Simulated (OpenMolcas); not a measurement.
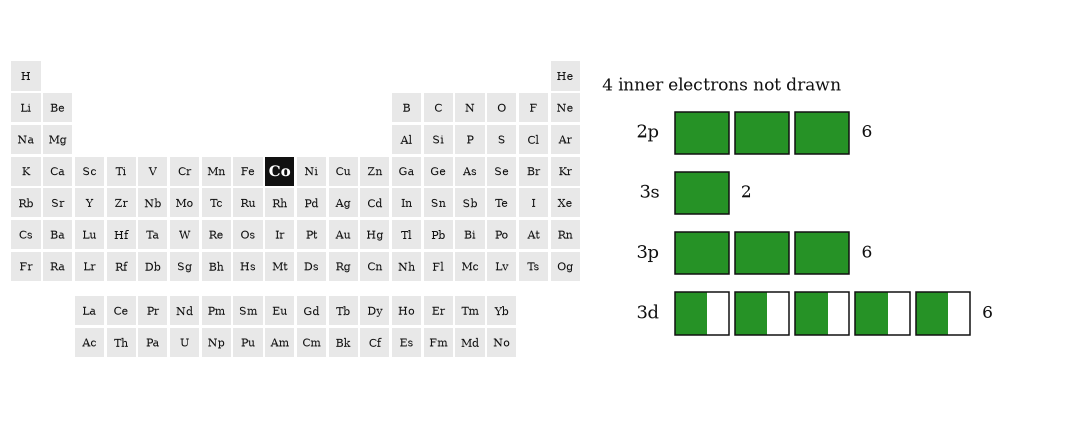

Left, the place of cobalt in the periodic table; right, the outer shells of the leading configuration of the lowest level: a box for each of the 2l + 1 orbitals, shaded by the share of the shell that is filled, with the electron count at the right.

## Multiconfigurational calculation for Co³⁺ (part 1 of 2)

Co³⁺, among 8 point charges of −1.6 e at 2.08 Å, cube (Oh), whose field is part of the energies. Computed at this level: state-averaged CASSCF, active space 6 electrons in the shell 3d, basis ANO-RCC-VDZP, DKH2 scalar Hamiltonian, spin-orbit coupling by RASSI with atomic mean-field integrals (OpenMolcas).

**The input**
```
&GATEWAY
Coord
1

Co 0.0 0.0 0.0
Basis=ANO-RCC-VDZP
Group=XYZ
NoMove
AngMom=0.0 0.0 0.0
AMFI
XField
4 Angstrom 0
1.200889 1.200889 1.200889 -1.600000
1.200889 1.200889 -1.200889 -1.600000
1.200889 -1.200889 1.200889 -1.600000
1.200889 -1.200889 -1.200889 -1.600000
&SEWARD
&RASSCF
FileOrb=start.orb
Symmetry=1
Spin=5
nActEl=6 0 0
Inactive=3 6
Ras2=5 0
CIRoot=5 5 1
SDav=5
CIMx=300
Iter=120 100
PrWF=0.3
OrbListing=Nothing
MaxOrb=0
>>> COPY $Project.JobIph JOB001
&RASSCF
FileOrb=start.orb
Symmetry=1
Spin=3
nActEl=6 0 0
Inactive=3 6
Ras2=5 0
CIRoot=45 45 1
SDav=45
CIMx=300
Iter=120 100
PrWF=0.3
OrbListing=Nothing
MaxOrb=0
>>> COPY $Project.JobIph JOB002
&RASSCF
FileOrb=start.orb
Symmetry=1
Spin=1
nActEl=6 0 0
Inactive=3 6
Ras2=5 0
CIRoot=50 50 1
SDav=50
CIMx=300
Iter=120 100
PrWF=0.3
OrbListing=Nothing
MaxOrb=0
>>> COPY $Project.JobIph JOB003
&RASSI
NrOfJobIphs=3 5 45 50
1 2 3 4 5
1 2 3 4 5 6 7 8 9 10 11 12 13 14 15 16 17 18 19 20 21 22 23 24 25 26 27
28 29 30 31 32 33 34 35 36 37 38 39 40 41 42 43 44 45
1 2 3 4 5 6 7 8 9 10 11 12 13 14 15 16 17 18 19 20 21 22 23 24 25 26 27
28 29 30 31 32 33 34 35 36 37 38 39 40 41 42 43 44 45 46 47 48 49 50
IphNames
JOB001
JOB002
JOB003
EJob
SpinOrbit
DIPRint=1.0
SOCoupling=1000.0
Subsets=2
Property=9
'ANGMOM' 1 'ANGMOM' 2 'ANGMOM' 3 'MLTPL  1' 1 'MLTPL  1' 2 'MLTPL  1' 3
'AMFI' 1 'AMFI' 2 'AMFI' 3
SOProperty=3
'ANGMOM' 1 'ANGMOM' 2 'ANGMOM' 3
```

The file start.orb holds starting orbitals from an earlier step. A driver script formed the levels outside the program, from RASSI's spin-orbit matrix and the active-space energies, averaged over the components of each term or state.

Command:
```bash
OMP_NUM_THREADS=1 MOLCAS_MEM=1689 MOLCAS_PROJECT=a pymolcas a.inp > a.log  # once for each step of the input, in one work folder
```

**Log (extracts)**
```
--- SEWARD ---
Basis set label: CO.ANO-RCC...5S4P2D1F.

      Electronic valence basis set:
      ------------------
      Associated Effective Charge  27.000000 au
      Associated Actual Charge     27.000000 au
      Nuclear Model: Point charge

      Shell  nPrim  nBasis  Cartesian Spherical Contaminant
         s      21       5        X
         p      15       4        X
         d      10       2                 X
         f       6       1                 X
                  Relativistic Douglas-Kroll-Hess integrals:
                    - DKH order of Hamiltonian: 2
                    - DKH order of Properties : 0
                  Atomic mean-field integrals
--- RASSCF ---
Wave function specifications:
      -----------------------------

      Number of closed shell electrons          18
      Number of electrons in active shells       6
      Max number of holes in RAS1 space          0
      Max nr of electrons in RAS3 space          0
      Number of inactive orbitals                9
      Number of active orbitals                  5
      Number of secondary orbitals              20
      Spin quantum number                      2.0
      State symmetry                             1
Orbital specifications:
      -----------------------

      Symmetry species                           1   2
                                                ag  au
      Frozen orbitals                            0   0
      Inactive orbitals                          3   6
      Active orbitals                            5   0
      RAS1 orbitals                              0   0
      RAS2 orbitals                              5   0
      RAS3 orbitals                              0   0
      Secondary orbitals                         7  13
      Deleted orbitals                           0   0
      Number of basis functions                 15  19
      Number of CSFs                             5
      Number of root(s) required                 5
      Iter CI   SX   CI       RASSCF       Energy    max ROT     max BLB   max BLB  Level Ln srch  Step   QN
          iter iter root      energy       change     param      element    value   shift minimum  type update
 Nr of preliminary CI iterations:   1
      Total energies have been shifted. Add                -1000.00 au
        1   1    5    0  -399.28240410    0.00E+00  -1.58E-01*   5  12 1  4.84E-01*  0.25   0.00    SX    NO
        2   1    5    0  -399.57890632   -2.97E-01* -3.92E-02    4  10 2  3.12E-01*  0.69   0.00    SX    NO
        3   1    5    0  -399.61201862   -3.31E-02* -1.70E-02    5  11 2 -5.71E-02*  0.53   0.00    SX    NO
        4   1    5    0  -399.61503066   -3.01E-03* -5.55E-03    6  12 2  3.29E-02*  0.59   0.00    SX    NO
        5   1    5    0  -399.61547095   -4.40E-04* -1.61E-03    5  11 2 -9.52E-03*  0.57   0.74    QN   YES
        6   1    4    0  -399.61553786   -6.69E-05* -1.15E-04    6  12 2  3.80E-04*  0.57   1.01    QN   YES
        7   1    3    0  -399.61553808   -2.21E-07* -4.12E-05    4  10 2  1.23E-04*  0.57   1.37    QN   YES
        8   1    3    0  -399.61553810   -1.91E-08*  3.47E-06    6  13 1 -9.11E-06   0.57   1.01    QN   YES
        9   1    3    0  -399.61553810   -1.00E-10   1.68E-06    8  15 1 -2.90E-06   0.57   1.53    QN   YES
      Convergence after  9 iterations
       10   1    3    0  -399.61553810   -1.30E-11   1.68E-06    6   9 2  1.22E-07   0.57   1.53    QN   YES
      Natural orbitals and occupation numbers for root  1
      sym 1:   1.000000   1.000000   1.000000   1.000000   2.000000
      Natural orbitals and occupation numbers for root  2
      sym 1:   1.000000   1.000000   2.000000   1.000000   1.000000
      Natural orbitals and occupation numbers for root  3
      sym 1:   1.000000   2.000000   1.000000   1.000000   1.000000
::    RASSCF root number  1 Total energy:  -1399.62187020
::    RASSCF root number  2 Total energy:  -1399.62187020
::    RASSCF root number  3 Total energy:  -1399.61131671
::    RASSCF root number  4 Total energy:  -1399.61131671
::    RASSCF root number  5 Total energy:  -1399.61131671
--- RASSCF ---
Wave function specifications:
      -----------------------------

      Number of closed shell electrons          18
      Number of electrons in active shells       6
      Max number of holes in RAS1 space          0
      Max nr of electrons in RAS3 space          0
      Number of inactive orbitals                9
      Number of active orbitals                  5
      Number of secondary orbitals              20
      Spin quantum number                      1.0
      State symmetry                             1
Orbital specifications:
      -----------------------

      Symmetry species                           1   2
                                                ag  au
      Frozen orbitals                            0   0
      Inactive orbitals                          3   6
      Active orbitals                            5   0
      RAS1 orbitals                              0   0
      RAS2 orbitals                              5   0
      RAS3 orbitals                              0   0
      Secondary orbitals                         7  13
      Deleted orbitals                           0   0
      Number of basis functions                 15  19
      Number of CSFs                            45
      Number of root(s) required                45
      Iter CI   SX   CI       RASSCF       Energy    max ROT     max BLB   max BLB  Level Ln srch  Step   QN
          iter iter root      energy       change     param      element    value   shift minimum  type update
 Nr of preliminary CI iterations:   1
      Total energies have been shifted. Add                -1000.00 au
        1   1    3    0  -399.43628288    0.00E+00  -7.80E-03    7  14 1 -2.15E-02*  0.57   0.00    SX    NO
        2   1    5    0  -399.43700943   -7.27E-04*  1.28E-03    6  10 2 -1.60E-02*  0.55   0.00    SX    NO
        3   1    4    0  -399.43708348   -7.40E-05* -8.98E-04    7  14 1 -2.47E-03*  0.56   0.00    SX    NO
        4   1    4    0  -399.43709229   -8.81E-06*  2.19E-04    6  10 2 -1.83E-03*  0.56   0.00    SX    NO
        5   1    4    0  -399.43709343   -1.14E-06* -8.32E-05    6  10 2  4.18E-04*  0.56   0.75    QN   YES
        6   1    3    0  -399.43709361   -1.80E-07* -7.43E-06    6  10 2 -3.52E-05   0.56   1.04    QN   YES
        7   1    3    0  -399.43709361   -2.06E-09   1.54E-06    6  10 2 -1.13E-05   0.56   1.23    QN   YES
      Convergence after  7 iterations
        8   1    3    0  -399.43709361   -9.48E-11   1.54E-06    7  14 1  3.19E-07   0.56   1.23    QN   YES
      Natural orbitals and occupation numbers for root  1
      sym 1:   1.010235   0.568564   1.755959   1.007156   1.658087
      Natural orbitals and occupation numbers for root  2
      sym 1:   0.569965   1.007181   1.764909   1.010055   1.647890
      Natural orbitals and occupation numbers for root  3
      sym 1:   1.006039   1.011361   1.655649   0.568844   1.758108
::    RASSCF root number  1 Total energy:  -1399.50664626
::    RASSCF root number  2 Total energy:  -1399.50664626
::    RASSCF root number  3 Total energy:  -1399.50664626
::    RASSCF root number  4 Total energy:  -1399.50349162
::    RASSCF root number  5 Total energy:  -1399.50349162
::    RASSCF root number  6 Total energy:  -1399.49802891
::    RASSCF root number  7 Total energy:  -1399.49802891
::    RASSCF root number  8 Total energy:  -1399.49802891
::    RASSCF root number  9 Total energy:  -1399.49649597
::    RASSCF root number 10 Total energy:  -1399.49649597
::    RASSCF root number 11 Total energy:  -1399.49649597
::    RASSCF root number 12 Total energy:  -1399.48817439
::    RASSCF root number 13 Total energy:  -1399.48817439
::    RASSCF root number 14 Total energy:  -1399.48817439
::    RASSCF root number 15 Total energy:  -1399.48527182
::    RASSCF root number 16 Total energy:  -1399.48185366
::    RASSCF root number 17 Total energy:  -1399.48185366
::    RASSCF root number 18 Total energy:  -1399.48185366
::    RASSCF root number 19 Total energy:  -1399.47520152
::    RASSCF root number 20 Total energy:  -1399.47520152
::    RASSCF root number 21 Total energy:  -1399.47520152
::    RASSCF root number 22 Total energy:  -1399.47390306
::    RASSCF root number 23 Total energy:  -1399.46962878
::    RASSCF root number 24 Total energy:  -1399.46962878
::    RASSCF root number 25 Total energy:  -1399.46962878
::    RASSCF root number 26 Total energy:  -1399.46945714
::    RASSCF root number 27 Total energy:  -1399.46945714
::    RASSCF root number 28 Total energy:  -1399.46338160
::    RASSCF root number 29 Total energy:  -1399.46338160
::    RASSCF root number 30 Total energy:  -1399.46338160
--- RASSCF ---
Wave function specifications:
      -----------------------------

      Number of closed shell electrons          18
      Number of electrons in active shells       6
      Max number of holes in RAS1 space          0
      Max nr of electrons in RAS3 space          0
      Number of inactive orbitals                9
      Number of active orbitals                  5
      Number of secondary orbitals              20
      Spin quantum number                      0.0
      State symmetry                             1
Orbital specifications:
      -----------------------

      Symmetry species                           1   2
                                                ag  au
      Frozen orbitals                            0   0
      Inactive orbitals                          3   6
      Active orbitals                            5   0
      RAS1 orbitals                              0   0
      RAS2 orbitals                              5   0
      RAS3 orbitals                              0   0
      Secondary orbitals                         7  13
      Deleted orbitals                           0   0
      Number of basis functions                 15  19
      Number of CSFs                            50
      Number of root(s) required                50
      Iter CI   SX   CI       RASSCF       Energy    max ROT     max BLB   max BLB  Level Ln srch  Step   QN
          iter iter root      energy       change     param      element    value   shift minimum  type update
 Nr of preliminary CI iterations:   1
      Total energies have been shifted. Add                -1000.00 au
        1   1    3    0  -399.34827613    0.00E+00  -3.77E-03    5  12 1 -1.04E-02*  0.56   0.00    SX    NO
        2   1    4    0  -399.34845637   -1.80E-04* -6.32E-04    6  10 2 -7.93E-03*  0.55   0.00    SX    NO
        3   1    4    0  -399.34847528   -1.89E-05* -4.48E-04    5  12 1 -1.23E-03*  0.55   0.00    SX    NO
        4   1    4    0  -399.34847761   -2.33E-06* -1.15E-04    6  10 2 -9.30E-04*  0.55   0.00    SX    NO
        5   1    4    0  -399.34847793   -3.13E-07*  4.29E-05    6  10 2  2.27E-04*  0.55   0.74    QN   YES
        6   1    3    0  -399.34847798   -5.19E-08* -3.63E-06    6  10 2 -1.77E-05   0.55   1.03    QN   YES
        7   1    3    0  -399.34847798   -4.93E-10  -8.04E-07    6  10 2 -5.62E-06   0.55   1.25    QN   YES
      Convergence after  7 iterations
        8   1    3    0  -399.34847798   -2.05E-11  -8.04E-07    5  12 1  1.16E-07   0.55   1.25    QN   YES
      Natural orbitals and occupation numbers for root  1
      sym 1:   0.856349   1.116300   1.722991   0.693575   1.610785
      Natural orbitals and occupation numbers for root  2
      sym 1:   0.921133   0.661183   1.610785   1.083908   1.722991
      Natural orbitals and occupation numbers for root  3
      sym 1:   0.979396   0.623243   1.428268   1.025266   1.943827
::    RASSCF root number  1 Total energy:  -1399.44884245
::    RASSCF root number  2 Total energy:  -1399.44884245
::    RASSCF root number  3 Total energy:  -1399.44833571
::    RASSCF root number  4 Total energy:  -1399.44833571
::    RASSCF root number  5 Total energy:  -1399.44833571
::    RASSCF root number  6 Total energy:  -1399.44508484
::    RASSCF root number  7 Total energy:  -1399.44070801
::    RASSCF root number  8 Total energy:  -1399.44070801
::    RASSCF root number  9 Total energy:  -1399.44070801
::    RASSCF root number 10 Total energy:  -1399.44041154
::    RASSCF root number 11 Total energy:  -1399.43996837
::    RASSCF root number 12 Total energy:  -1399.43996837
::    RASSCF root number 13 Total energy:  -1399.43996837
::    RASSCF root number 14 Total energy:  -1399.43531669
::    RASSCF root number 15 Total energy:  -1399.43531669
::    RASSCF root number 16 Total energy:  -1399.43531669
::    RASSCF root number 17 Total energy:  -1399.42999491
::    RASSCF root number 18 Total energy:  -1399.42999491
::    RASSCF root number 19 Total energy:  -1399.42446430
::    RASSCF root number 20 Total energy:  -1399.42446430
::    RASSCF root number 21 Total energy:  -1399.42446430
::    RASSCF root number 22 Total energy:  -1399.42154063
::    RASSCF root number 23 Total energy:  -1399.39856792
::    RASSCF root number 24 Total energy:  -1399.39178798
::    RASSCF root number 25 Total energy:  -1399.39178798
::    RASSCF root number 26 Total energy:  -1399.38249055
::    RASSCF root number 27 Total energy:  -1399.38249055
::    RASSCF root number 28 Total energy:  -1399.38249055
::    RASSCF root number 29 Total energy:  -1399.35060164
::    RASSCF root number 30 Total energy:  -1399.35060164
```

(Continued in part 2.) Outcome of the run: converged.

Cost: the OpenMolcas run behind this took 24 s of wall time on one thread of Arm Neoverse V2. The host was shared with other jobs.
